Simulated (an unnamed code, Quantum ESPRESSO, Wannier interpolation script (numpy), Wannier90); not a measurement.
# Do two codes agree on the Hall response of Tc?, part 2 of 2

Aim: run one cell of Tc through two programs and see how far the Hall conductivities agree.

unnamed code, and Quantum ESPRESSO with Wannier90; PBE, plane waves, spinors with spin–orbit coupling; Wannier interpolation.

So far. Step 4 (Sums over the zone): On the meshes from coarse to fine the spin Hall component z:xy at 100 K reads -96, -148 and -187 (hbar/e) S/cm. The last step changes it by about 21 %, so the sum is not converged. Step 5 (SCF on spinors, Quantum ESPRESSO): The run, held to time reversal, converged; its Fermi energy lies at 22.71 eV on this program's zero.

### Step 9. Sums over the zone

Level of this step: Wannier interpolation of PBE plane-wave DFT on spinors with spin-orbit coupling, PseudoDojo norm-conserving fully relativistic potentials; rigid bands, intrinsic parts (Wannier interpolation script (numpy)).

The same sums are made on Wannier90's model.

A script takes Wannier90's subspace and gauge as they are, with no iterations of its own, and reads the exact spin matrices. Pairs of states closer than 0.02 eV are damped in the spin and orbital sums (the key broadening serves the optics alone). Meshes are rounded to multiples of the Wannier mesh, and the results are averaged over the point group, which imposes its zeros and equalities. 

Contents of berry.in:

```
seed = w
model = wannier90
reduce_mesh = true
fermi_energy = 22.71373
temperature = 100
threads = 4
electrons = 14
meshes = 36 36 18  72 72 36  108 108 54
outer_window = 15.12 66.72
frozen_window = 15.12 25.71
broadening = 0.2
```

Run with:

```sh
$ python berry.py berry.in
```

What it wrote:

```text
Wannier interpolation of Berry-phase quantities

 bands 74, functions 36, k-points 108 (6 6 3), neighbours 8
 states in the outer window: 68 to 72; frozen: 16 to 24
 subspace: Omega_I = 30.8171 A^2 [...]; least singular value of the projections 6.92e-02; [...]; share on the trial orbitals 0.9872
 total spread 52.9137 A^2
   n      centre (A)                     spread (A^2)
   1    0.0000    1.5819    1.0995     2.1603
   2    0.0000    1.5819    1.0995     2.1603
   3    0.0000    1.5819    1.0995     2.2311
   4    0.0000    1.5819    1.0995     2.2311
   5    0.0000    1.6601    1.0995     2.2600
   6    0.0000    1.6601    1.0995     2.2600
[...]
sums are averaged over 48 operations of the point group (24 with time reversal)
 Fermi level of the model for 14 electrons at 100 K: 22.6216 eV (-92 meV from the typed one)
 model ready after 9 s

 anomalous Hall conductivity at the Fermi level (S/cm)
   mesh            T = 0: yz          zx          xy    |  T: yz          zx          xy       seconds   points summed
   36   36   18          0.0         0.0         0.0  |         0.0         0.0         0.0      17.2     23328
   72   72   36          0.0         0.0         0.0  |         0.0         0.0         0.0      11.0     14364
  108  108   54          0.0         0.0         0.0  |         0.0         0.0         0.0      35.5     39960
 mesh 36 36 18: spin Hall z:xy x:yz y:zx     -98.3      -6.2     -87.0; orbital    5290.5    6662.9    5164.4; Nernst   0.000   0.000   0.000
 mesh 72 72 36: spin Hall z:xy x:yz y:zx    -134.1      10.6     -85.7; orbital    5314.1    6802.5    5099.9; Nernst   0.000   0.000   0.000
 mesh 108 108 54: spin Hall z:xy x:yz y:zx    -168.1     -44.6     -76.9; orbital    5297.8    6720.5    5093.1; Nernst   0.000   0.000   0.000
 largest part removed by the averaging on the shifted mesh 36 36 18 (noise of model and mesh): ahc 0, shc 16, ohc 170

 at the Fermi level, T = 100 K: states below 14.001, density of states 1.807 /eV a cell
[...]
plasma energies xx yy zz (eV):    7.188    7.188    8.674
[...]
spin Hall conductivity ((hbar/e) S/cm); rows current, columns field
   x         0.0        0.0        0.0
             0.0        0.0      -44.6
             0.0       76.9        0.0
   y         0.0        0.0       44.6
             0.0        0.0        0.0
           -76.9        0.0        0.0
   z         0.0     -168.1        0.0
           168.1        0.0        0.0
             0.0        0.0        0.0
 orbital (atom-centred) Hall conductivity ((hbar/e) S/cm); rows current, columns field
   x         0.0        0.0        0.0
             0.0        0.0     6720.5
             0.0    -5093.1        0.0
   y         0.0        0.0    -6720.5
             0.0        0.0        0.0
          5093.1        0.0        0.0
   z         0.0     5297.8        0.0
         -5297.8        0.0        0.0
             0.0        0.0        0.0
[...]
done after 73 s
```

Wall time 73 s (4 threads of Arm Neoverse V1, shared host); peak memory 0.49 GiB.

Counting electrons on the dense mesh moves the Fermi energy by -92 meV from the typed one; the mesh and smearing of the self-consistent run and the miss of the model all enter. All sums of the script use the moved value.

The model follows the run's bands within 1.5 eV of the Fermi energy to 27 meV r.m.s. and 225 meV at worst, inside the 50 and 400 meV that were set as limits.

On the meshes from coarse to fine the spin Hall component z:xy at 100 K reads -98, -134 and -168 (hbar/e) S/cm. The last step changes it by about 20 %, so the sum is not converged.

### Step 10. The two chains compared

Potentials: PAW in the unnamed code, norm-conserving in Quantum ESPRESSO. Cutoffs 500 and 966 eV, self-consistent meshes 9×9×5 and 9×9×5, smearing 0.05 and 0.05 eV.

```csv
quantity,unnamed code,Quantum ESPRESSO
spin Hall conductivity ((hbar/e) S/cm),-187,-168
"miss along the path near the Fermi energy, r.m.s. (eV)",0.01315,0.0271
```

The runs together, line y:zx. Table of spin Hall conductivity, y:zx by shift of the Fermi energy, zero at the neutral filling; values in (hbar/e) S/cm:

| shift of the Fermi energy (eV) | unnamed code | Quantum ESPRESSO |
| --- | --- | --- |
| -1.4 | -1161 | -1168 |
| -1.2 | -915 | -871 |
| -1.0 | -393 | -412 |
| -0.8 | -544 | -525 |
| -0.6 | -345 | -234 |
| -0.4 | -397 | -358 |
| -0.2 | -365 | -334 |
| 0.0 | -95.9 | -76.9 |
| 0.2 | -17.9 | -9.8 |
| 0.4 | 230 | 141 |
| 0.6 | 155 | 203 |
| 0.8 | 16.8 | 37.1 |
| 1.0 | 14.5 | 18.6 |
| 1.2 | 14.9 | 24.1 |
| 1.4 | 1.50 | 49.0 |

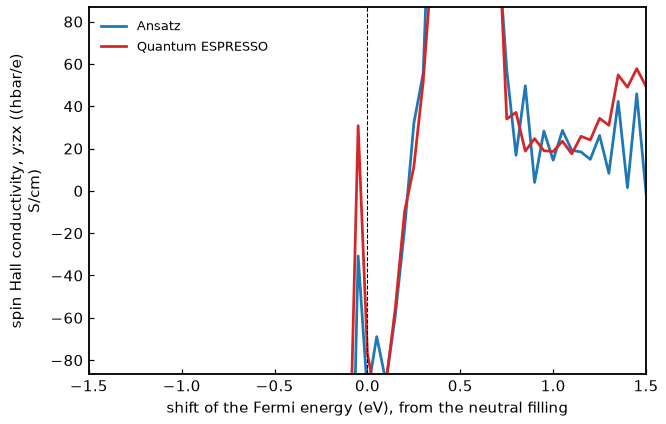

Spin Hall conductivity, y:zx, plotted against shift of the Fermi energy. Below 1 eV the curve runs off the scale.

### Step 11. What came out

| Item | Value |
| --- | --- |
| spin Hall conductivity, the unnamed code | -187 (hbar/e) S/cm |
| spin Hall conductivity, Quantum ESPRESSO | -168 (hbar/e) S/cm |

What this shows: The spin Hall conductivities, -187 and -168, differ by 10 % of the larger, which lies inside the last mesh step of the sums (38), so no difference between the programs is shown. In doubt for the unnamed code: the spin Hall value (not converged in the mesh). In doubt for Quantum ESPRESSO: the spin Hall value (not converged in the mesh). Over the scan the two curves (y:zx) lie furthest apart at a shift of -1.15 eV (-825 against -693), which is 11 % of the larger curve's peak; it is a single point of the scan and may be an artefact of the mesh. Both models are summed by one script on like meshes, so this tests the states and the Wannier functions, not the sum. The spin operators differ too: projected for the unnamed code, exact for Quantum ESPRESSO. The orbital Hall values in the logs, 4074 and 5298, rest on different operators (the key l_leaves_out is set in one alone) and can't be compared. Only the intrinsic part is computed; wherever there are carriers, scattering adds side-jump and skew parts of either sign.

[Logs and program files are shortened in this print: banners, set-up blocks, solver, clock and traceback lines can be left out without a mark of their own.]

[Logs are printed without paths, hosts, clocks, repeated set-up lines and the standing remarks that a program may print on its own settings, such as how far it seeks lower states.]

[Hosts, paths, dates, database ids (printed as entryN), source tags and the programs' standing remarks are cut or masked in the printed files.]

[Where a cell is said to come from a database of computed structures, the database is the Materials Project.]

[Lattice constants of own cells that a recipe calls measured were typed without a cited source.]

[This study's Quantum ESPRESSO runs used version 7.5.]
